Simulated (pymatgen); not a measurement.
# Diffraction lines of PbO₂

Plattnerite (PbO₂), tetragonal, space group P4₂/mnm (No. 136), a = 4.958 Å and c = 3.388 Å. The X-ray powder pattern was calculated from the crystal structure from 2° to 30° for X-rays of 0.4959 Å (kinematic theory, neutral, spherical atoms, the atoms at rest). Lines under 1 % of the strongest are left out.

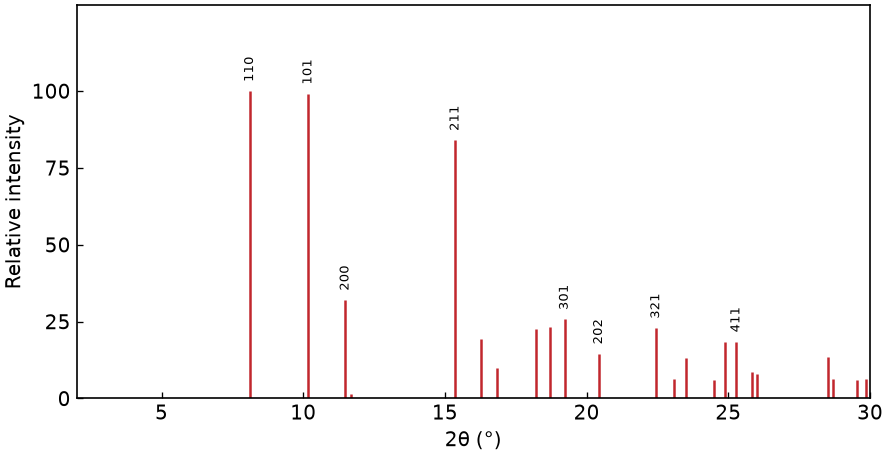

The strongest line is (110) at 2θ = 8.11°, which by Bragg's law belongs to a spacing of 3.506 Å. The next strongest, (101) at 10.17°, reaches 99 % of it.

Run time: 1.2 s on 1 thread of Arm Neoverse V2, shared host (pymatgen, X-ray powder pattern, PbO2).
